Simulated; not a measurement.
**Run report: YCo5, geometry relaxation (part 1 of 2)**

YCo5 (P6/mmm, 6 atoms in the cell), computed with DFT PBEsol, scalar-relativistic, plane waves, PAW, spin-polarised.

The structure derives from an entry of the Crystallography Open Database. It belongs to a series of runs on one base structure; here: volume × 0.91, shape and atoms relaxed. Figures and captions count atoms from 1; the log counts them from 0 in places.

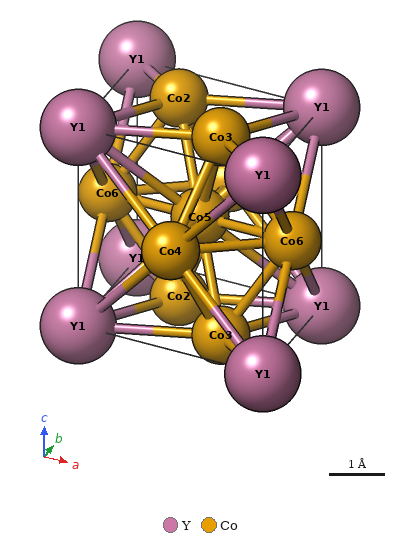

The input geometry (ball-and-stick view of the cell of the calculation, seen slightly off an axis; atoms are numbered from 1 in the order of the input). An atom can appear more than once, as a periodic image.

**Input**
```yaml
crystal:
  lattice:
    - [4.6733968442, 0.0, 0.0]
    - [-2.3366984221, 4.047280389, 0.0]
    - [0.0, 0.0, 3.7995025178]
  atoms:
    - { symbol: "Y", position: [0.0, 0.0, 0.0], spin: -0.18 }
    - { symbol: Co, position: [0.3333333333, 0.6666666667, 0.0], spin: 1.65 }
    - { symbol: Co, position: [0.6666666667, 0.3333333333, 0.0], spin: 1.65 }
    - { symbol: Co, position: [0.5, 0.0, 0.5], spin: 1.68 }
    - { symbol: Co, position: [0.5, 0.5, 0.5], spin: 1.68 }
    - { symbol: Co, position: [0.0, 0.5, 0.5], spin: 1.68 }
basis:
  ecutwfc: 420
kpoints:
  mp_grid: { grid: [12, 12, 10] }
hamiltonian:
  xc: pbesol
scf:
  occupations: { method: gaussian, width: 0.1 }
output:
  forces: true
  stress: true
  eigenvalues: true
  populations: true
magnetization:
  spin_polarized: true
relax:
  adjacent_minimum: "off"
  f_tol: 0.01
  max_steps: 30
  cell: { stress_tol: 0.1, fix: [volume] }
```

Command:
```bash
dft run input.yaml --threads 1 --pin off --max-ram 2560MiB --backend cpu --events-out ev --progress --plain --runs-dir out
```

**Output**
```
Engine: dft, x86_64-unknown-linux-gnu
Pseudopotentials: kind: paw
Pseudopotential: Y, paw, valence charge 11, recommended cutoff 420 eV (normal), Y.paw
Pseudopotential: Co, paw, valence charge 17, recommended cutoff 420 eV (normal), Co.paw
Functional definition: PBEsol
  exchange = pbesol_x
  correlation = pbesol_c
Crystal: 6 atoms, lattice volume = 71.866 Å³
Basis set: ecut = 420 eV, 1387 PW (Γ), exchange–correlation on 64×64×54 points (8 copies of the dense FFT grid, shifted against one another)
Bands: 63, of which v1, the nominal top of the filled ones, is band 48 counted from 1 (47 counted from 0)
Symmetry: 24 space group operations
Space group: P6/mmm (ITA 191), of the structure as read, at distance tolerance 4.2e-5 Å
Magnetic group: BNS 191.233 (UNI 1463), of the structure as read, at distance tolerance 4.2e-5 Å
k-points: 114 of 1440
Non-local potential: Y, projectors of the file, l = 0: 3, l = 1: 2, l = 2: 2, l = 3: 1
Non-local potential: Co, projectors of the file, l = 0: 3, l = 1: 2, l = 2: 3, l = 3: 1
PAW form: soft (Blöchl's): semilocal exchange-correlation on the pseudo side does not see the compensation charge
PAW frozen core: Y, regenerated for the run's functional, and the local potential with it (the file was generated under x = pbe(κ = 0.804, μ = 0.2195149727645171), c = pbe(β = 0.06672455060314922))
PAW frozen core: Co, regenerated for the run's functional, and the local potential with it (the file was generated under x = pbe(κ = 0.804, μ = 0.2195149727645171), c = pbe(β = 0.06672455060314922))
PAW one-centre angular grid: Y, 590 points (default); XC on 64 Gauss nodes
PAW one-centre angular grid: Co, 590 points (default); XC on 64 Gauss nodes
Initial density: superposition of atomic densities (chi_scale 0.1, normalization cell, long waves kept (reshape's long-wave potential 0.00 eV rms))
Starting moments: Σ|m| = 8.52 μB on 6 of 6 sites
Initial wavefunctions: pseudopotential atomic-orbital guess
Functional: x = pbesol(κ = 0.804, μ = 0.12345679012345678), c = pbesol(β = 0.046)
SCF iter   1: F=—  HF=-29262.690854 eV  |F-HF|=—  |Δ(HF+E_count)|=         —  Δρ=1.20e-1 (↑1.01e-1 ↓1.20e-1)  dr2=2.14e1  dr2_m=1.89e-1  M=7.363 μB ∫|m|=8.008 μB  β_m=0.30  ethr=3.10e-3  ⟨swp⟩=5.7  Hψ=44497  notcnv=0  defer=129
Mixer restart at iter 1: flushing history
preconditioner: auto → Kerker (q_TF=auto, 2.863 Å⁻¹)  [metal: Δε(μ)=0.001 eV  Ē_g=9.366 eV  σ=0.100 eV  W_gap=0.01  n_scr=26 (ndim 8)  ℏωp=32.2 eV  f_vac=0.000  D(μ)=7.72/eV (n_scr^D=94)]
spin=Collinear: Kerker preconditioning applied to the charge; magnetization (m = ρ↑ − ρ↓) channel mixes plain (no charge-response kernel on spin).
SCF iter   2: F=—  HF=-29255.422426 eV  |F-HF|=—  |Δ(HF+E_count)|=    7.27e0  Δρ=3.83e-2 (↑1.36e-2 ↓3.83e-2)  dr2=1.01e0  dr2_m=2.65e-1  M=7.534 μB ∫|m|=8.318 μB  β_m=0.33  ethr=3.10e-3  ⟨swp⟩=3.0  Hψ=30766  notcnv=0  defer=1215
SCF iter   3: F=—  HF=-29256.780078 eV  |F-HF|=—  |Δ(HF+E_count)|=    1.36e0  Δρ=2.05e-2 (↑2.05e-2 ↓1.18e-2)  dr2=2.94e-1  dr2_m=9.35e-2  M=7.365 μB ∫|m|=8.270 μB  β_m=0.54  ethr=1.05e-3  ⟨swp⟩=2.0  Hψ=18154  notcnv=0  defer=1222
SCF iter   4: F=—  HF=-29259.142266 eV  |F-HF|=—  |Δ(HF+E_count)|=         —  Δρ=2.51e-2 (↑1.77e-2 ↓2.51e-2)  dr2=1.05e0  dr2_m=2.14e-2  M=6.880 μB ∫|m|=7.860 μB  β_m=0.54  ethr=3.06e-4  ⟨swp⟩=2.1  Hψ=22005  notcnv=0  defer=1223
Mixer restart at iter 4: flushing history
SCF iter   5: F=—  HF=-29260.061659 eV  |F-HF|=—  |Δ(HF+E_count)|=   9.19e-1  Δρ=1.20e-2 (↑8.53e-3 ↓1.20e-2)  dr2=2.75e-1  dr2_m=5.12e-2  M=6.637 μB ∫|m|=7.657 μB  β_m=0.62  ethr=3.06e-4  ⟨swp⟩=2.7  Hψ=28409  notcnv=0  defer=1226
SCF iter   6: F=—  HF=-29260.214279 eV  |F-HF|=—  |Δ(HF+E_count)|=   1.53e-1  Δρ=1.72e-2 (↑8.05e-3 ↓1.72e-2)  dr2=5.22e-1  dr2_m=1.81e-2  M=6.525 μB ∫|m|=7.563 μB  β_m=0.34  ethr=2.86e-4  ⟨swp⟩=2.8  Hψ=25280  notcnv=0  defer=1272
SCF iter   7: F=—  HF=-29260.228674 eV  |F-HF|=—  |Δ(HF+E_count)|=   1.44e-2  Δρ=1.13e-2 (↑1.13e-2 ↓5.29e-3)  dr2=8.95e-2  dr2_m=7.93e-3  M=6.340 μB ∫|m|=7.390 μB  β_m=0.63  ethr=2.86e-4  ⟨swp⟩=2.1  Hψ=22234  notcnv=0  defer=1278
SCF iter   8: F=—  HF=-29260.217843 eV  |F-HF|=—  |Δ(HF+E_count)|=   1.08e-2  Δρ=6.33e-3 (↑6.33e-3 ↓5.22e-3)  dr2=4.38e-2  dr2_m=5.25e-4  M=6.371 μB ∫|m|=7.431 μB  β_m=0.72  ethr=9.32e-5  ⟨swp⟩=2.5  Hψ=21997  notcnv=0  defer=1270
SCF iter   9: F=—  HF=-29260.210019 eV  |F-HF|=—  |Δ(HF+E_count)|=   7.82e-3  Δρ=3.24e-3 (↑2.53e-3 ↓3.24e-3)  dr2=2.51e-2  dr2_m=2.22e-4  M=6.426 μB ∫|m|=7.495 μB  β_m=0.61  ethr=4.56e-5  ⟨swp⟩=2.0  Hψ=27444  notcnv=0  defer=1276
SCF iter  10: F=—  HF=-29260.209591 eV  |F-HF|=—  |Δ(HF+E_count)|=   4.29e-4  Δρ=1.25e-3 (↑1.25e-3 ↓1.20e-3)  dr2=5.17e-3  dr2_m=2.37e-5  M=6.413 μB ∫|m|=7.488 μB  β_m=0.80  ethr=2.62e-5  ⟨swp⟩=1.2  Hψ=14469  notcnv=0  defer=1275
SCF iter  11: F=—  HF=-29260.209007 eV  |F-HF|=—  |Δ(HF+E_count)|=   5.84e-4  Δρ=1.94e-4 (↑1.94e-4 ↓1.77e-4)  dr2=1.13e-4  dr2_m=5.57e-6  M=6.406 μB ∫|m|=7.488 μB  β_m=0.90  ethr=5.39e-6  ⟨swp⟩=2.2  Hψ=18074  notcnv=0  defer=1275
SCF iter  12: F=—  HF=-29260.208984 eV  |F-HF|=—  |Δ(HF+E_count)|=   2.26e-5  Δρ=1.19e-4 (↑3.51e-5 ↓1.19e-4)  dr2=1.22e-5  dr2_m=2.54e-6  M=6.407 μB ∫|m|=7.492 μB  β_m=0.95  ethr=1.18e-7  ⟨swp⟩=2.2  Hψ=19597  notcnv=0  defer=1275
SCF iter  13: F=—  HF=-29260.208984 eV  |F-HF|=—  |Δ(HF+E_count)|=   4.19e-7  Δρ=2.07e-5 (↑2.07e-5 ↓1.31e-5)  dr2=7.53e-7  dr2_m=1.84e-8  M=6.406 μB ∫|m|=7.491 μB  β_m=0.90  ethr=1.27e-8  ⟨swp⟩=2.0  Hψ=19346  notcnv=0  defer=1275
SCF iter  14: F=—  HF=-29260.208984 eV  |F-HF|=—  |Δ(HF+E_count)|=   7.35e-8  Δρ=3.43e-5 (↑9.02e-6 ↓3.43e-5)  dr2=8.22e-7  dr2_m=1.43e-7  M=6.406 μB ∫|m|=7.491 μB  β_m=0.90  ethr=7.85e-10  ⟨swp⟩=2.0  Hψ=19914  notcnv=0  defer=1275
SCF iter  15: F=—  HF=-29260.208984 eV  |F-HF|=—  |Δ(HF+E_count)|=   6.33e-8  Δρ=6.69e-6 (↑5.76e-6 ↓6.69e-6)  dr2=1.08e-7  dr2_m=4.68e-10  M=6.406 μB ∫|m|=7.491 μB  β_m=0.90  ethr=7.85e-10  ⟨swp⟩=2.0  Hψ=17902  notcnv=0  defer=1275
SCF iter  16: F=—  HF=-29260.208984 eV  |F-HF|=—  |Δ(HF+E_count)|=   7.67e-9  Δρ=3.33e-6 (↑2.64e-6 ↓3.33e-6)  dr2=1.61e-8  dr2_m=4.90e-10  M=6.406 μB ∫|m|=7.491 μB  β_m=0.95  ethr=1.12e-10  ⟨swp⟩=2.3  Hψ=19958  notcnv=0  defer=1275
SCF iter  17: F=-29260.208984 eV  HF=-29260.208984 eV  |F-HF|=9.73e-9  |Δ(HF+E_count)|=  4.04e-10  Δρ=3.43e-6 (↑9.03e-7 ↓3.43e-6)  dr2=1.11e-8  dr2_m=1.13e-9  M=6.406 μB ∫|m|=7.491 μB  ethr=1.67e-11  ⟨swp⟩=7.5  Hψ=51321  notcnv=0
SCF 1 converged in 17 iterations: F = -29260.208984 eV  dr2 = 1.11e-8
  greatest PAW one-centre occupation: 1.001 electrons in one spin orbital (limit 2), on the Co atom at site 2 (counted from 0), in its partial waves of l = 1
relax step   1: F+E_penalty+E_count = -29260.20898427 eV  Δ(F+E_penalty+E_count) = +0.000e0 eV  max|allowed force component| = 1.388e-17 eV/Å  Δτ_max = 0.0000 Å  P = +19.419 GPa  Ω = 71.866 Å³  fix = [volume]  reactions: volume +19.419 GPa  (17 SCF iters, dr2 threshold 1.00e-7 eV, accepted)
Initial density: handed on by an earlier stage of this run
Starting moments: Σ|m| = 8.52 μB on 6 of 6 sites; this step starts from the density that it was given
Initial wavefunctions: those handed on with the density
iter 1 solved again at ethr=1.62e-8 eV; its pass at ethr=3.10e-3 eV (dr2=1.55e-5 eV) is discarded
SCF iter   1: F=—  HF=-29260.209400 eV  |F-HF|=—  |Δ(HF+E_count)|=         —  Δρ=1.44e-4 (↑1.08e-4 ↓1.44e-4)  dr2=1.61e-5  dr2_m=6.26e-6  M=6.408 μB ∫|m|=7.493 μB  β_m=0.65  ethr=1.62e-8  ⟨swp⟩=3.0  Hψ=68066  notcnv=0
preconditioner: auto → none  [metal: Δε(μ)=0.001 eV  Ē_g=9.241 eV  σ=0.100 eV  W_gap=0.01  n_scr=8 (ndim 8)  ℏωp=32.2 eV  f_vac=0.000  D(μ)=9.21/eV (n_scr^D=136)]
SCF iter   2: F=—  HF=-29260.209400 eV  |F-HF|=—  |Δ(HF+E_count)|=   3.95e-7  Δρ=1.35e-4 (↑1.35e-4 ↓9.85e-5)  dr2=2.14e-5  dr2_m=1.64e-6  M=6.408 μB ∫|m|=7.493 μB  β_m=0.40  ethr=1.62e-8  ⟨swp⟩=2.0  Hψ=24830  notcnv=0
SCF iter   3: F=—  HF=-29260.209398 eV  |F-HF|=—  |Δ(HF+E_count)|=   1.93e-6  Δρ=6.14e-5 (↑4.09e-5 ↓6.14e-5)  dr2=1.10e-6  dr2_m=1.30e-6  M=6.408 μB ∫|m|=7.493 μB  β_m=0.46  ethr=1.62e-8  ⟨swp⟩=2.0  Hψ=24760  notcnv=0
SCF iter   4: F=—  HF=-29260.209399 eV  |F-HF|=—  |Δ(HF+E_count)|=   1.05e-6  Δρ=2.65e-5 (↑2.63e-5 ↓2.65e-5)  dr2=8.35e-8  dr2_m=4.12e-7  M=6.409 μB ∫|m|=7.494 μB  β_m=0.54  ethr=1.14e-9  ⟨swp⟩=2.0  Hψ=19940  notcnv=0
SCF iter   5: F=—  HF=-29260.209400 eV  |F-HF|=—  |Δ(HF+E_count)|=   3.81e-7  Δρ=1.52e-5 (↑3.55e-6 ↓1.52e-5)  dr2=1.17e-7  dr2_m=4.00e-8  M=6.409 μB ∫|m|=7.494 μB  β_m=0.62  ethr=8.69e-11  ⟨swp⟩=2.1  Hψ=25394  notcnv=0
SCF iter   6: F=—  HF=-29260.209400 eV  |F-HF|=—  |Δ(HF+E_count)|=   1.25e-7  Δρ=1.87e-5 (↑1.87e-5 ↓5.49e-6)  dr2=1.28e-7  dr2_m=7.20e-8  M=6.409 μB ∫|m|=7.494 μB  β_m=0.56  ethr=8.69e-11  ⟨swp⟩=2.0  Hψ=25590  notcnv=0
SCF iter   7: F=-29260.209400 eV  HF=-29260.209400 eV  |F-HF|=6.16e-8  |Δ(HF+E_count)|=   1.78e-8  Δρ=1.08e-5 (↑1.51e-6 ↓1.08e-5)  dr2=7.08e-8  dr2_m=1.98e-8  M=6.409 μB ∫|m|=7.494 μB  ethr=8.69e-11  ⟨swp⟩=2.0  Hψ=40287  notcnv=0
SCF 2 converged in 7 iterations: F = -29260.209400 eV  dr2 = 7.08e-8
relax step   2: F+E_penalty+E_count = -29260.20939980 eV  Δ(F+E_penalty+E_count) = -4.155e-4 eV  max|allowed force component| = 9.252e-18 eV/Å  Δτ_max = 0.0000 Å  P = +19.390 GPa  Ω = 71.866 Å³  energy of the carried Pulay correction = +8.971e-7 eV  fix = [volume]  reactions: volume +19.390 GPa  (7 SCF iters, dr2 threshold 6.00e-7 eV, accepted)
iter 1 solved again at ethr=4.72e-8 eV; its pass at ethr=3.10e-3 eV (dr2=4.53e-5 eV) is discarded
SCF iter   1: F=—  HF=-29260.209674 eV  |F-HF|=—  |Δ(HF+E_count)|=         —  Δρ=2.46e-4 (↑1.58e-4 ↓2.46e-4)  dr2=4.80e-5  dr2_m=1.50e-5  M=6.411 μB ∫|m|=7.495 μB  β_m=0.65  ethr=4.72e-8  ⟨swp⟩=3.0  Hψ=69287  notcnv=0
preconditioner: auto → none  [metal: Δε(μ)=0.001 eV  Ē_g=9.240 eV  σ=0.100 eV  W_gap=0.01  n_scr=8 (ndim 8)  ℏωp=32.2 eV  f_vac=0.000  D(μ)=9.08/eV (n_scr^D=136)]
SCF iter   2: F=—  HF=-29260.209676 eV  |F-HF|=—  |Δ(HF+E_count)|=   1.99e-6  Δρ=2.38e-4 (↑2.38e-4 ↓1.58e-4)  dr2=6.30e-5  dr2_m=4.57e-6  M=6.410 μB ∫|m|=7.495 μB  β_m=0.39  ethr=4.72e-8  ⟨swp⟩=2.0  Hψ=24831  notcnv=0
SCF iter   3: F=—  HF=-29260.209669 eV  |F-HF|=—  |Δ(HF+E_count)|=   6.29e-6  Δρ=1.01e-4 (↑5.45e-5 ↓1.01e-4)  dr2=2.91e-6  dr2_m=2.96e-6  M=6.411 μB ∫|m|=7.496 μB  β_m=0.46  ethr=4.72e-8  ⟨swp⟩=2.0  Hψ=24747  notcnv=0
SCF iter   4: F=—  HF=-29260.209673 eV  |F-HF|=—  |Δ(HF+E_count)|=   3.33e-6  Δρ=3.91e-5 (↑3.75e-5 ↓3.91e-5)  dr2=2.54e-7  dr2_m=8.22e-7  M=6.411 μB ∫|m|=7.496 μB  β_m=0.53  ethr=3.04e-9  ⟨swp⟩=2.0  Hψ=19941  notcnv=0
SCF iter   5: F=—  HF=-29260.209674 eV  |F-HF|=—  |Δ(HF+E_count)|=   1.12e-6  Δρ=2.28e-5 (↑4.35e-6 ↓2.28e-5)  dr2=2.56e-7  dr2_m=9.27e-8  M=6.411 μB ∫|m|=7.497 μB  β_m=0.63  ethr=2.64e-10  ⟨swp⟩=2.0  Hψ=24409  notcnv=0
SCF iter   6: F=—  HF=-29260.209674 eV  |F-HF|=—  |Δ(HF+E_count)|=   3.71e-7  Δρ=2.77e-5 (↑2.77e-5 ↓7.83e-6)  dr2=2.62e-7  dr2_m=1.60e-7  M=6.412 μB ∫|m|=7.497 μB  β_m=0.57  ethr=2.64e-10  ⟨swp⟩=2.0  Hψ=25555  notcnv=0
SCF iter   7: F=-29260.209674 eV  HF=-29260.209674 eV  |F-HF|=1.29e-7  |Δ(HF+E_count)|=   7.48e-9  Δρ=1.58e-5 (↑1.82e-6 ↓1.58e-5)  dr2=1.52e-7  dr2_m=4.02e-8  M=6.412 μB ∫|m|=7.497 μB  ethr=2.64e-10  ⟨swp⟩=2.0  Hψ=42940  notcnv=0
SCF 3 converged in 7 iterations: F = -29260.209674 eV  dr2 = 1.52e-7
relax step   3: F+E_penalty+E_count = -29260.20967410 eV  Δ(F+E_penalty+E_count) = -2.743e-4 eV  max|allowed force component| = 9.252e-18 eV/Å  Δτ_max = 0.0000 Å  P = +19.337 GPa  Ω = 71.866 Å³  energy of the carried Pulay correction = +2.444e-6 eV  fix = [volume]  reactions: volume +19.337 GPa  (7 SCF iters, dr2 threshold 4.38e-7 eV, accepted)
Initial wavefunctions: pseudopotential atomic-orbital guess (no wavefunctions were taken with the density)
iter 1 solved again at ethr=3.38e-8 eV; its pass at ethr=3.10e-3 eV (dr2=3.25e-5 eV) is discarded
SCF iter   1: F=—  HF=-29260.209693 eV  |F-HF|=—  |Δ(HF+E_count)|=         —  Δρ=9.68e-6 (↑9.68e-6 ↓7.94e-6)  dr2=2.35e-8  dr2_m=2.56e-8  M=6.412 μB ∫|m|=7.497 μB  β_m=0.65  ethr=3.38e-8  ⟨swp⟩=4.0  Hψ=92809  notcnv=0
preconditioner: auto → none  [metal: Δε(μ)=0.002 eV  Ē_g=9.239 eV  σ=0.100 eV  W_gap=0.01  n_scr=8 (ndim 8)  ℏωp=32.2 eV  f_vac=0.000  D(μ)=9.07/eV (n_scr^D=136)]
SCF iter   2: F=—  HF=-29260.209695 eV  |F-HF|=—  |Δ(HF+E_count)|=   2.51e-6  Δρ=4.47e-6 (↑3.79e-6 ↓4.47e-6)  dr2=2.60e-9  dr2_m=9.51e-9  M=6.412 μB ∫|m|=7.497 μB  β_m=0.65  ethr=2.45e-11  ⟨swp⟩=2.6  Hψ=26871  notcnv=0
SCF iter   3: F=—  HF=-29260.209695 eV  |F-HF|=—  |Δ(HF+E_count)|=   1.16e-8  Δρ=3.64e-6 (↑3.64e-6 ↓1.85e-6)  dr2=6.36e-9  dr2_m=2.88e-9  M=6.412 μB ∫|m|=7.498 μB  β_m=0.67  ethr=2.70e-12  ⟨swp⟩=2.3  Hψ=25497  notcnv=0
SCF iter   4: F=—  HF=-29260.209695 eV  |F-HF|=—  |Δ(HF+E_count)|=  2.84e-10  Δρ=2.56e-6 (↑1.95e-6 ↓2.56e-6)  dr2=6.98e-9  dr2_m=8.90e-10  M=6.412 μB ∫|m|=7.498 μB  β_m=0.62  ethr=2.70e-12  ⟨swp⟩=2.2  Hψ=25594  notcnv=0
SCF iter   5: F=—  HF=-29260.209695 eV  |F-HF|=—  |Δ(HF+E_count)|=  5.68e-10  Δρ=1.32e-6 (↑4.88e-7 ↓1.32e-6)  dr2=1.26e-9  dr2_m=2.24e-10  M=6.412 μB ∫|m|=7.498 μB  β_m=0.65  ethr=2.70e-12  ⟨swp⟩=2.0  Hψ=20702  notcnv=0
SCF iter   6: F=—  HF=-29260.209695 eV  |F-HF|=—  |Δ(HF+E_count)|=  3.24e-10  Δρ=4.37e-7 (↑4.37e-7 ↓3.22e-7)  dr2=1.31e-10  dr2_m=4.50e-11  M=6.412 μB ∫|m|=7.498 μB  β_m=0.61  ethr=1.31e-12  ⟨swp⟩=2.0  Hψ=24541  notcnv=0
SCF iter   7: F=—  HF=-29260.209695 eV  |F-HF|=—  |Δ(HF+E_count)|=  1.82e-11  Δρ=1.81e-7 (↑1.81e-7 ↓1.69e-7)  dr2=3.22e-11  dr2_m=9.39e-12  M=6.412 μB ∫|m|=7.498 μB  β_m=0.58  ethr=1.00e-12  ⟨swp⟩=1.5  Hψ=14664  notcnv=0
SCF iter   8: F=—  HF=-29260.209695 eV  |F-HF|=—  |Δ(HF+E_count)|=  1.82e-11  Δρ=8.64e-8 (↑6.21e-8 ↓8.64e-8)  dr2=1.41e-12  dr2_m=3.06e-12  M=6.412 μB ∫|m|=7.498 μB  β_m=0.79  ethr=1.00e-12  ⟨swp⟩=1.0  Hψ=14364  notcnv=0
SCF iter   9: F=-29260.209695 eV  HF=-29260.209695 eV  |F-HF|=1.13e-10  |Δ(HF+E_count)|=  1.46e-11  Δρ=3.87e-7 (↑5.71e-8 ↓3.87e-7)  dr2=1.26e-10  dr2_m=1.83e-11  M=6.412 μB ∫|m|=7.498 μB  ethr=1.00e-12  ⟨swp⟩=2.0  Hψ=34809  notcnv=0
SCF 4 converged in 9 iterations: F = -29260.209695 eV  dr2 = 1.26e-10
relax step   4: F+E_penalty+E_count = -29260.20969545 eV  Δ(F+E_penalty+E_count) = -2.135e-5 eV  max|allowed force component| = 1.311e-17 eV/Å  Δτ_max = 0.0000 Å  P = +19.338 GPa  Ω = 71.866 Å³  fix = [volume]  reactions: volume +19.338 GPa  stress off target by 5.97e-4 GPa on what of the cell is left free  SCF on the basis re-selected at this cell (its energy is not comparable with the rows above)  (9 SCF iters)
```
